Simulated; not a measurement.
# BBr3: one molecule under many settings

Aim: run BBr3 under a spread of inputs, and see what each costs and gives.

Method: the settings change from run to run; program: unnamed code, Gaussian basis.

## 1. The molecule

The geometry comes from an earlier relaxation with PBE0-D4/def2-SVP; it is a stationary point.

4 atoms, charge 0, spin multiplicity 1.

Atoms are counted from 1 here; the program's logs count them from 0.

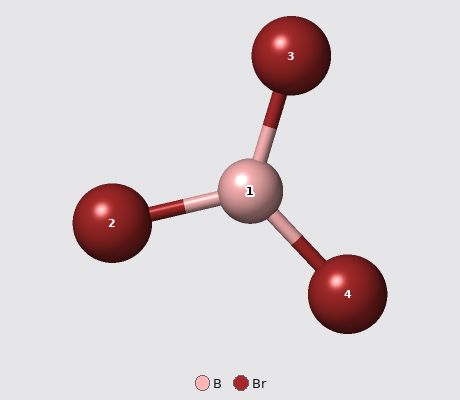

The structure; boron pink, bromine red; atoms are numbered from 1 in the order of the file.

## 2. B97/ANO-RCC-VTZP

Options: unrestricted orbitals.

Contents of in.yaml:

```yaml
crystal:
  periodic: [false, false, false]
  atoms:
    - {symbol: B, position_ang: [-0.000017, 0.000009, 0.001485]}
    - {symbol: Br, position_ang: [1.898831, -0.027600, 0.013840]}
    - {symbol: Br, position_ang: [-0.925420, 1.658216, -0.016440]}
    - {symbol: Br, position_ang: [-0.973395, -1.630615, 0.001115]}
basis:
  gaussian: {orbitals: ANO-RCC-VTZP}
magnetization: {spin_polarized: true, initial_magnetization: 0}
hamiltonian: {xc: {name: B97}}
scf: {omitted_lower_state_checks: [starts]}
output: {forces: true}
```

Run with:

```sh
> dft run in.yaml --threads 2 --pin off --events-out ev --progress --plain --max-ram 4352MiB
```

Standard output:

```text
Functional definition: B97
  name "B97"
  cite "Becke, J. Chem. Phys. 107, 8554 (1997) doi:10.1063/1.475007"
  parameter cx = 0.1943
  parameter cx0 = 0.8094
  parameter cx1 = 0.5073
  parameter cx2 = 0.7481
  parameter css0 = 0.1737
  parameter css1 = 2.3487
  parameter css2 = -2.4868
  parameter cos0 = 0.9454
  parameter cos1 = 0.7471
  parameter cos2 = -4.5961
  exchange = spin_sum(e_x_unif_s*poly(b97_u_x, cx0, cx1, cx2)) + cx*exact_x
  correlation = spin_sum(e_c_pw_same_spin*poly(b97_u_same, css0, css1, css2))
      + integral(e_c_pw_opposite_spin*poly(b97_u_opposite, cos0, cos1, cos2))
these checks for a lower state are left out or cut short: starts
1128 factors; integrals over basis functions are off by at most 9.0e-4 eV
mean field evaluation 1: about -213430.2413 eV, gradient 6.7e0 eV
mean field evaluation 2: about -213430.2242 eV, gradient 6.7e0 eV
mean field evaluation 4: about -213430.4675 eV, gradient 6.0e-1 eV
mean field evaluation 8: about -213430.4832 eV, gradient 1.1e-2 eV
mean field -213430.48324243 eV, -7843.4255907819 hartree, gradient 8.5e-5 eV, S^2 0.000000; 0 other end points of the search recorded, 0 dependent functions left out
the calculation of the forces begins
reference -213430.48327265 eV, -7843.4255918922 hartree; 55, 55 occupied and 104, 104 virtual orbitals, 1128 factors
Total energy: -213430.48327265 eV, -7843.4255918922 hartree
Relativity: scalar
Atom 0 at    -0.000017     0.000009     0.001485 Å, force     0.000716    -0.000239    -0.010776 eV/Å
Atom 1 at     1.898831    -0.027600     0.013840 Å, force     0.148966    -0.002209     0.004720 eV/Å
Atom 2 at    -0.925420     1.658216    -0.016440 Å, force    -0.073052     0.130979     0.002335 eV/Å
Atom 3 at    -0.973395    -1.630615     0.001115 Å, force    -0.076630    -0.128531     0.003722 eV/Å
Dipole moment:    -0.000044     0.000007     0.000084 e Å
Checks for a lower state left out: starts
```

Wall time 33 s (2 threads of Intel Xeon Platinum 8488C, shared host); peak memory 0.89 GiB.

Largest force 0.150 eV/Å, dipole 0.00 D, ⟨S²⟩ 0.000.

## 3. PBE0/pcseg-2

Options: atoms shaken by 0.15 Å, D3(BJ) with three-body dispersion.

Contents of in.yaml:

```yaml
crystal:
  periodic: [false, false, false]
  atoms:
    - {symbol: B, position_ang: [0.134352, -0.020904, 0.068985]}
    - {symbol: Br, position_ang: [1.891060, -0.013354, -0.015069]}
    - {symbol: Br, position_ang: [-1.018374, 1.923453, 0.239734]}
    - {symbol: Br, position_ang: [-0.733148, -1.852270, 0.042201]}
basis:
  gaussian: {orbitals: pcseg-2}
hamiltonian: {xc: {name: PBE0}, dispersion: d3bjatm}
scf: {omitted_lower_state_checks: [starts]}
output: {forces: true}
```

Same command.

Standard output:

```text
Functional definition: PBE0
  name "PBE0"
  cite "Adamo & Barone, J. Chem. Phys. 110, 6158 (1999) doi:10.1063/1.478522"
  cite "Perdew, Burke & Ernzerhof, Phys. Rev. Lett. 77, 3865 (1996) doi:10.1103/PhysRevLett.77.3865"
  parent pbe
  parameter a = 0.25
  parameter kappa = 0.804
  parameter beta = 0.06672455060314922
  exchange = (1 - a)*pbe_x(kappa = kappa, mu = beta*pi^2/3) + a*exact_x
  correlation = pbe_c(beta = beta)
these checks for a lower state are left out or cut short: starts
1035 factors; integrals over basis functions are off by at most 2.1e-3 eV
mean field evaluation 1: about -210794.9638 eV, gradient 1.2e1 eV
mean field evaluation 2: about -210795.0416 eV, gradient 1.0e1 eV
mean field evaluation 4: about -210795.3452 eV, gradient 1.1e0 eV
mean field evaluation 8: about -210795.3656 eV, gradient 2.7e-2 eV
mean field -210795.36558268 eV, -7746.5868029327 hartree, gradient 1.4e-5 eV, S^2 0.000000; 0 other end points of the search recorded, 0 dependent functions left out
the calculation of the forces begins
reference -210795.36560753 eV, -7746.5868038463 hartree; 55, 55 occupied and 104, 104 virtual orbitals, 1035 factors
Total energy: -210795.50025063 eV, -7746.5917518888 hartree
Atom 0 at     0.134352    -0.020904     0.068985 Å, force    -4.672498     0.345365     0.343406 eV/Å
Atom 1 at     1.891060    -0.013354    -0.015069 Å, force     2.891528     0.508121    -0.138514 eV/Å
Atom 2 at    -1.018374     1.923453     0.239734 Å, force     1.509548    -2.898893    -0.256021 eV/Å
Atom 3 at    -0.733148    -1.852270     0.042201 Å, force     0.271422     2.045406     0.051129 eV/Å
Dipole moment:     0.382584    -0.193340    -0.031834 e Å
Checks for a lower state left out: starts
```

Run time: 5.5 s. Hardware: 2 threads of Intel Xeon Platinum 8488C, shared host.

Largest force 4.698 eV/Å, dipole 2.06 D.

## 4. SPW92/6-31G

Options: atoms shaken by 0.08 Å, the search for lower states set to off.

Contents of in.yaml:

```yaml
crystal:
  periodic: [false, false, false]
  atoms:
    - {symbol: B, position_ang: [-0.055618, 0.079209, 0.035284]}
    - {symbol: Br, position_ang: [1.906981, -0.052787, 0.053439]}
    - {symbol: Br, position_ang: [-1.047894, 1.633805, 0.060896]}
    - {symbol: Br, position_ang: [-1.056587, -1.631543, 0.070175]}
basis:
  gaussian: {orbitals: 6-31G}
hamiltonian: {xc: {name: SPW92}}
scf: {lower_state_search: off}
output: {forces: true}
```

Same command.

Standard output:

```text
Functional definition: SPW92
  name "SPW92"
  cite "Dirac, Proc. Camb. Phil. Soc. 26, 376 (1930) doi:10.1017/S0305004100016108"
  cite "Slater, Phys. Rev. 81, 385 (1951) doi:10.1103/PhysRev.81.385"
  cite "Perdew & Wang, Phys. Rev. B 45, 13244 (1992) doi:10.1103/PhysRevB.45.13244"
  exchange = slater_x
  correlation = pw_c
these checks for a lower state are left out or cut short: stability, starts, cluster_reference, orbital_swaps, neighbouring_geometries, increment
1145 factors; their error is unknown
mean field evaluation 1: about -210489.3555 eV, gradient 1.3e1 eV
mean field evaluation 2: about -210489.2237 eV, gradient 1.2e1 eV
mean field evaluation 4: about -210489.6582 eV, gradient 7.0e-1 eV
mean field evaluation 8: about -210489.6279 eV, gradient 2.4e-2 eV
mean field -210489.62793849 eV, -7735.3511517454 hartree, gradient 6.7e-6 eV, S^2 0.000000; 0 other end points of the search recorded, 0 dependent functions left out
the calculation of the forces begins
reference -210489.62796667 eV, -7735.3511527811 hartree; 55, 55 occupied and 41, 41 virtual orbitals, 1145 factors
Total energy: -210489.62796667 eV, -7735.3511527811 hartree
Atom 0 at    -0.055618     0.079209     0.035284 Å, force     0.785788    -2.124695     0.153104 eV/Å
Atom 1 at     1.906981    -0.052787     0.053439 Å, force    -0.942847     0.287089    -0.054458 eV/Å
Atom 2 at    -1.047894     1.633805     0.060896 Å, force    -0.343284     1.238303    -0.036171 eV/Å
Atom 3 at    -1.056587    -1.631543     0.070175 Å, force     0.500344     0.599303    -0.062476 eV/Å
Dipole moment:    -0.038535     0.144059    -0.001181 e Å
Checks for a lower state left out: stability, starts, cluster_reference, orbital_swaps, neighbouring_geometries, increment
```

It took 0.65 s on 2 threads of Intel Xeon Platinum 8488C, shared host.

Largest force 2.271 eV/Å, dipole 0.72 D.

## 5. RPBE/cc-pVDZ

Set apart from the defaults: atoms shaken by 0.15 Å.

Contents of in.yaml:

```yaml
crystal:
  periodic: [false, false, false]
  atoms:
    - {symbol: B, position_ang: [-0.378565, 0.058653, -0.061084]}
    - {symbol: Br, position_ang: [1.815281, -0.133519, 0.276640]}
    - {symbol: Br, position_ang: [-0.905960, 1.716334, 0.112219]}
    - {symbol: Br, position_ang: [-0.974882, -1.325911, -0.325336]}
basis:
  gaussian: {orbitals: cc-pVDZ}
hamiltonian: {xc: {name: RPBE}}
```

Launched as before.

Standard output:

```text
Functional definition: RPBE
  name "RPBE"
  cite "Hammer, Hansen & Nørskov, Phys. Rev. B 59, 7413 (1999) doi:10.1103/PhysRevB.59.7413"
  cite "Perdew, Burke & Ernzerhof, Phys. Rev. Lett. 77, 3865 (1996) doi:10.1103/PhysRevLett.77.3865"
  parameter kappa = 0.804
  parameter beta = 0.06672455060314922
  exchange = rpbe_x(kappa = kappa, mu = beta*pi^2/3)
  correlation = pbe_c(beta = beta)
1234 factors; their error is unknown
mean field evaluation 1: about -210797.7530 eV, gradient 2.7e1 eV
mean field evaluation 2: about -210793.8473 eV, gradient 4.5e1 eV
mean field evaluation 4: about -210799.8427 eV, gradient 3.1e0 eV
mean field evaluation 8: about -210799.8742 eV, gradient 4.8e-2 eV
mean field -210799.82981305 eV, -7746.7508603731 hartree, gradient 8.2e-5 eV, S^2 0.000000; 0 other end points of the search recorded, 0 dependent functions left out
reference -210799.82983959 eV, -7746.7508613483 hartree; 55, 55 occupied and 40, 40 virtual orbitals, 1234 factors
Total energy: -210799.82983959 eV, -7746.7508613483 hartree
```

Wall time 1.2 s (2 threads of Intel Xeon Platinum 8488C, shared host).

## 6. r2SCAN/def2-mTZVP

Options: density fitting with cc-pVTZ-jkfit.

Contents of in.yaml:

```yaml
crystal:
  periodic: [false, false, false]
  atoms:
    - {symbol: B, position_ang: [-0.000017, 0.000009, 0.001485]}
    - {symbol: Br, position_ang: [1.898831, -0.027600, 0.013840]}
    - {symbol: Br, position_ang: [-0.925420, 1.658216, -0.016440]}
    - {symbol: Br, position_ang: [-0.973395, -1.630615, 0.001115]}
basis:
  gaussian: {orbitals: def2-mTZVP, fitting: {mean_field: cc-pVTZ-jkfit}}
hamiltonian: {xc: {name: r2SCAN}}
scf: {omitted_lower_state_checks: [starts]}
output: {forces: true}
```

Same command.

Standard output:

```text
Functional definition: r2SCAN
  name "r2SCAN"
  cite "Furness, Kaplan, Ning, Perdew & Sun, J. Phys. Chem. Lett. 11, 8208 (2020) doi:10.1021/acs.jpclett.0c02405"
  cite "Furness, Kaplan, Ning, Perdew & Sun, J. Phys. Chem. Lett. 11, 9248 (2020) doi:10.1021/acs.jpclett.0c03077"
  parent r2scan
  parameter k0 = 0.174
  parameter k1 = 0.065
  parameter a1 = 4.9479
  exchange = r2scan_x(k0 = k0, k1 = k1, a1 = a1)
  correlation = r2scan_c
these checks for a lower state are left out or cut short: starts
700 factors; integrals over basis functions are off by at most 2.8e-1 eV
mean field evaluation 1: about -210815.6637 eV, gradient 1.8e1 eV
mean field evaluation 2: about -210814.1328 eV, gradient 2.8e1 eV
mean field evaluation 4: about -210816.4200 eV, gradient 8.8e-1 eV
mean field evaluation 8: about -210816.4170 eV, gradient 3.1e-3 eV
mean field -210816.41703974 eV, -7747.3604297107 hartree, gradient 4.0e-5 eV, S^2 0.000000; 0 other end points of the search recorded, 0 dependent functions left out
the calculation of the forces begins
reference -210816.41704893 eV, -7747.3604300483 hartree; 55, 55 occupied and 72, 72 virtual orbitals, 700 factors
Total energy: -210816.41704893 eV, -7747.3604300483 hartree
Atom 0 at    -0.000017     0.000009     0.001485 Å, force     0.000580    -0.000226    -0.010993 eV/Å
Atom 1 at     1.898831    -0.027600     0.013840 Å, force     0.131899    -0.001966     0.004662 eV/Å
Atom 2 at    -0.925420     1.658216    -0.016440 Å, force    -0.064663     0.116326     0.002549 eV/Å
Atom 3 at    -0.973395    -1.630615     0.001115 Å, force    -0.067816    -0.114134     0.003781 eV/Å
Dipole moment:    -0.000043     0.000012     0.000063 e Å
Checks for a lower state left out: starts
```

Wall time 2.8 s (2 threads of Intel Xeon Platinum 8488C, shared host).

Largest force 0.133 eV/Å, dipole 0.00 D.

## 7. BHLYP/x2c-TZVPPall

Set apart from the defaults: unrestricted orbitals, density fitting with cc-pVTZ-jkfit, a grid of angular degree 23, finite nuclei, D3(BJ) with three-body dispersion, relativity set to scalar, the search for lower states set to full.

Contents of in.yaml:

```yaml
crystal:
  periodic: [false, false, false]
  atoms:
    - {symbol: B, position_ang: [-0.000017, 0.000009, 0.001485]}
    - {symbol: Br, position_ang: [1.898831, -0.027600, 0.013840]}
    - {symbol: Br, position_ang: [-0.925420, 1.658216, -0.016440]}
    - {symbol: Br, position_ang: [-0.973395, -1.630615, 0.001115]}
basis:
  gaussian: {orbitals: x2c-TZVPPall, fitting: {mean_field: cc-pVTZ-jkfit}, final_grid: {core_spheres: 8, valence_spheres: 7, degree: 23}, nuclear_model: gaussian}
magnetization: {spin_polarized: true, initial_magnetization: 0}
hamiltonian: {xc: {name: BHLYP}, dispersion: d3bjatm, pseudopotentials: {relativity: scalar}}
scf: {lower_state_search: full}
```

Launched as before.

Standard output:

```text
Functional definition: BHLYP
  name "BHLYP"
  cite "Becke, J. Chem. Phys. 98, 1372 (1993) doi:10.1063/1.464304"
  cite "Becke, Phys. Rev. A 38, 3098 (1988) doi:10.1103/PhysRevA.38.3098"
  cite "Lee, Yang & Parr, Phys. Rev. B 37, 785 (1988) doi:10.1103/PhysRevB.37.785"
  parameter a = 0.5
  exchange = (1 - a)*b88_x + a*exact_x
  correlation = lyp_c
700 factors; integrals over basis functions are off by at most 3.2e-1 eV
mean field evaluation 1: about -213436.3099 eV, gradient 6.5e0 eV
mean field evaluation 2: about -213436.3102 eV, gradient 6.5e0 eV
mean field evaluation 4: about -213436.5825 eV, gradient 2.1e0 eV
mean field evaluation 8: about -213436.6050 eV, gradient 8.5e-3 eV
mean field -213436.60496610 eV, -7843.6505599773 hartree, gradient 6.0e-5 eV, S^2 0.000000; 0 other end points of the search recorded, 0 dependent functions left out
reference -213436.60510246 eV, -7843.6505649882 hartree; 55, 55 occupied and 120, 120 virtual orbitals, 700 factors
Total energy: -213436.88296230 eV, -7843.6607761490 hartree
Relativity: scalar
```

Wall time 5.5 s (2 threads of Intel Xeon Platinum 8488C, shared host); peak memory 0.63 GiB.

⟨S²⟩ 0.000.

## 8. MP2/def2-TZVP

This run has charge -1, multiplicity 2, correlated electrons set to outside_noble_gas, the search for lower states set to light.

Contents of in.yaml:

```yaml
crystal:
  periodic: [false, false, false]
  atoms:
    - {symbol: B, position_ang: [-0.000017, 0.000009, 0.001485]}
    - {symbol: Br, position_ang: [1.898831, -0.027600, 0.013840]}
    - {symbol: Br, position_ang: [-0.925420, 1.658216, -0.016440]}
    - {symbol: Br, position_ang: [-0.973395, -1.630615, 0.001115]}
basis:
  gaussian: {orbitals: def2-TZVP}
total_charge: -1
magnetization: {spin_polarized: true, initial_magnetization: 1}
hamiltonian: {xc: {name: HF}}
correlation: {method: mp2, electrons: outside_noble_gas}
scf: {lower_state_search: light}
output: {forces: true}
```

The command is unchanged.

Standard output:

```text
Functional definition: HF
  name "HF"
  cite "Fock, Z. Phys. 61, 126 (1930) doi:10.1007/BF01340294"
  parent pbe
  exchange = exact_x
  correlation = 0
1189 factors; integrals over basis functions are off by at most 4.6e-4 eV
mean field evaluation 1: about -210669.9133 eV, gradient 1.3e1 eV
mean field evaluation 2: about -210669.9195 eV, gradient 1.3e1 eV
mean field evaluation 4: about -210671.4376 eV, gradient 2.2e0 eV
mean field evaluation 8: about -210671.5381 eV, gradient 2.1e-1 eV
mean field -210671.53929128 eV, -7742.0362706564 hartree, gradient 7.7e-6 eV, S^2 0.771087; 0 other end points of the search recorded, 0 dependent functions left out
43 core orbitals not correlated: weight in the atoms' cores, before any rotation towards them, 1.000 or more for the frozen orbitals, at most 0.000 for the correlated occupied ones
reference -210671.53929128 eV, -7742.0362706564 hartree; 13, 12 occupied and 119, 120 virtual orbitals, 1189 factors
second order -16.03891318 eV of doubles, -0.00000000 eV of singles
the calculation of the forces begins
Total energy: -210687.57820446 eV, -7742.6256898444 hartree
Atom 0 at    -0.000017     0.000009     0.001485 Å, force     0.000599    -0.000115     0.019272 eV/Å
Atom 1 at     1.898831    -0.027600     0.013840 Å, force     1.384682    -0.020221     0.004032 eV/Å
Atom 2 at    -0.925420     1.658216    -0.016440 Å, force    -0.675249     1.210125    -0.018058 eV/Å
Atom 3 at    -0.973395    -1.630615     0.001115 Å, force    -0.710032    -1.189789    -0.005246 eV/Å
Dipole moment:    -0.000019     0.000002    -0.000948 e Å
```

It took 17 s on 2 threads of Intel Xeon Platinum 8488C, shared host; peak memory 0.86 GiB.

Largest force 1.386 eV/Å, ⟨S²⟩ 0.771.

## 9. wB97/6-31G*

Contents of in.yaml:

```yaml
crystal:
  periodic: [false, false, false]
  atoms:
    - {symbol: B, position_ang: [-0.000017, 0.000009, 0.001485]}
    - {symbol: Br, position_ang: [1.898831, -0.027600, 0.013840]}
    - {symbol: Br, position_ang: [-0.925420, 1.658216, -0.016440]}
    - {symbol: Br, position_ang: [-0.973395, -1.630615, 0.001115]}
basis:
  gaussian: {orbitals: "6-31G*"}
hamiltonian: {xc: {name: wB97}}
scf: {omitted_lower_state_checks: [starts]}
output: {forces: true}
```

Same command.

Standard output:

```text
Functional definition: wB97
  name "wB97"
  cite "Chai & Head-Gordon, J. Chem. Phys. 128, 084106 (2008) doi:10.1063/1.2834918"
  cite "Becke, J. Chem. Phys. 107, 8554 (1997) doi:10.1063/1.475007"
  parameter omega = 0.4/bohr
  parameter cx1 = 1.13116
  parameter cx2 = -2.74915
  parameter cx3 = 12.0900
  parameter cx4 = -5.71642
  parameter css1 = -2.55352
  parameter css2 = 11.8926
  parameter css3 = -26.9452
  parameter css4 = 17.0927
  parameter cos1 = 3.99051
  parameter cos2 = -17.0066
  parameter cos3 = 1.07292
  parameter cos4 = 8.88211
  # The coefficients of nought are those of the uniform gas.
  exchange = spin_sum(e_x_unif_sr(omega)*poly(b97_u_x, 1, cx1, cx2, cx3, cx4)) + exact_x_lr(omega)
  correlation = spin_sum(e_c_pw_same_spin*poly(b97_u_same, 1, css1, css2, css3, css4))
      + integral(e_c_pw_opposite_spin*poly(b97_u_opposite, 1, cos1, cos2, cos3, cos4))
these checks for a lower state are left out or cut short: starts
1199 factors; their error is unknown
301 factors; integrals over basis functions are off by at most 5.2e-5 eV
mean field evaluation 1: about -210804.1490 eV, gradient 2.2e1 eV
mean field evaluation 2: about -210804.6282 eV, gradient 2.0e1 eV
mean field evaluation 4: about -210805.6441 eV, gradient 9.3e-1 eV
mean field evaluation 8: about -210805.6102 eV, gradient 1.8e-1 eV
mean field evaluation 16: about -210805.6102 eV, gradient 1.8e-5 eV
mean field -210805.61022809 eV, -7746.9632867075 hartree, gradient 1.8e-5 eV, S^2 0.000000; 0 other end points of the search recorded, 0 dependent functions left out
the calculation of the forces begins
reference -210805.61021982 eV, -7746.9632864039 hartree; 55, 55 occupied and 65, 65 virtual orbitals, 1199 factors
Total energy: -210805.61021982 eV, -7746.9632864039 hartree
Atom 0 at    -0.000017     0.000009     0.001485 Å, force     0.000846    -0.000254    -0.011642 eV/Å
Atom 1 at     1.898831    -0.027600     0.013840 Å, force     0.042083    -0.000658     0.004202 eV/Å
Atom 2 at    -0.925420     1.658216    -0.016440 Å, force    -0.021031     0.037728     0.003520 eV/Å
Atom 3 at    -0.973395    -1.630615     0.001115 Å, force    -0.021898    -0.036816     0.003920 eV/Å
Dipole moment:    -0.000046     0.000013     0.000343 e Å
Checks for a lower state left out: starts
```

Run time: 5.5 s. Hardware: 2 threads of Intel Xeon Platinum 8488C, shared host.

Largest force 0.043 eV/Å, dipole 0.00 D.

## 10. rPW86-PBE/def2-SVPD

This run has multiplicity 3, rVV10 dispersion.

Edit in.yaml of step 9 so:

```diff
@@ -8,4 +8,5 @@
 basis:
-  gaussian: {orbitals: "6-31G*"}
-hamiltonian: {xc: {name: wB97}}
+  gaussian: {orbitals: def2-SVPD}
+magnetization: {spin_polarized: true, initial_magnetization: 2}
+hamiltonian: {xc: {name: rPW86-PBE}, dispersion: rvv10}
 scf: {omitted_lower_state_checks: [starts]}
```

Same command.

Standard output:

```text
Functional definition: rPW86-PBE+rVV10
  name "rPW86-PBE+rVV10"
  cite "Murray, Lee & Langreth, J. Chem. Theory Comput. 5, 2754 (2009) doi:10.1021/ct900365q"
  cite "Perdew, Burke & Ernzerhof, Phys. Rev. Lett. 77, 3865 (1996) doi:10.1103/PhysRevLett.77.3865"
  cite "Vydrov & Van Voorhis, J. Chem. Phys. 133, 244103 (2010) doi:10.1063/1.3521275"
  cite "Sabatini, Gorni & de Gironcoli, Phys. Rev. B 87, 041108(R) (2013) doi:10.1103/PhysRevB.87.041108"
  parent "pbe"
  exchange = rpw86_x
  correlation = pbe_c + rvv10(6.3, 0.0093)
these checks for a lower state are left out or cut short: starts
1476 factors; their error is unknown
mean field evaluation 1: about -210843.6651 eV, gradient 2.6e1 eV
mean field evaluation 2: about -210827.6987 eV, gradient 5.0e1 eV
mean field evaluation 4: about -210846.8286 eV, gradient 2.6e0 eV
mean field evaluation 8: about -210846.8561 eV, gradient 2.0e-1 eV
mean field evaluation 16: about -210846.7948 eV, gradient 2.5e-4 eV
mean field -210846.79481778 eV, -7748.4767924627 hartree, gradient 1.2e-5 eV, S^2 2.004328; 0 other end points of the search recorded, 0 dependent functions left out
the calculation of the forces begins
reference -210846.79493202 eV, -7748.4767966612 hartree; 56, 54 occupied and 87, 89 virtual orbitals, 1476 factors
Total energy: -210846.79493202 eV, -7748.4767966612 hartree
Atom 0 at    -0.000017     0.000009     0.001485 Å, force     0.000625    -0.000176     0.011753 eV/Å
Atom 1 at     1.898831    -0.027600     0.013840 Å, force     1.128369    -0.016447     0.004604 eV/Å
Atom 2 at    -0.925420     1.658216    -0.016440 Å, force    -0.550320     0.986196    -0.013399 eV/Å
Atom 3 at    -0.973395    -1.630615     0.001115 Å, force    -0.578673    -0.969573    -0.002958 eV/Å
Dipole moment:    -0.000013     0.000005    -0.000452 e Å
Checks for a lower state left out: starts
```

Run time: 14 s. Hardware: 2 threads of Intel Xeon Platinum 8488C, shared host.

Largest force 1.129 eV/Å, dipole 0.00 D, ⟨S²⟩ 2.004.

[end of part 1 of 2]
